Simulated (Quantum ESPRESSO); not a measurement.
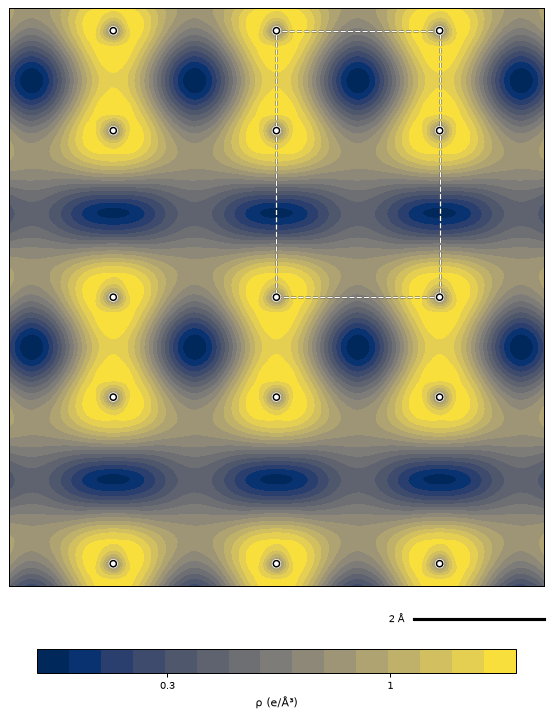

C. Valence charge density (pseudo) on the (100) plane of the conventional cell. Circles mark the nuclei in the plane (C).

Space group P6₃/mmc; computed pressure about −3 GPa in this cell.

All numbers below come from Quantum ESPRESSO, Kohn-Sham DFT of a periodic cell, PBEsol, GBRV 1.5 PBEsol.

In a pseudopotential calculation such maps are meaningful between the atoms, not at the nuclei.

```xyz
4
Lattice="2.5221 0.0000 0.0000 -1.2611 2.1842 0.0000 0.0000 0.0000 4.1186" Properties=species:S:1:pos:R:3 pbc="T T T"
C     1.2611    0.7281    3.8612
C     0.0000    1.4561    1.8019
C     1.2611    0.7281    2.3167
C     0.0000    1.4561    0.2574
```

Interpret the plot.

- Atoms in the plane: C.
- Atoms just off the plane (C, 0.7 Å away) can leave unmarked features too.
- C–C (1.54 Å): ρ is about 1.6 e/Å³ halfway.
- Between the atoms the lowest density in this plane is 0.15 e/Å³.

Does the calculation make it a metal, or give it a gap?

It is gapped, with a Kohn–Sham gap of 3.1 eV on the k-point mesh (the band edges may lie off the mesh, which would make the gap smaller).

Timing: the PBEsol single point behind this (4 atoms in its input) took 15 s of wall time on 2 MPI ranks of AMD EPYC 7R43 (Zen 3). The host was shared, so the time is rough. Quantum ESPRESSO was version 7.5.
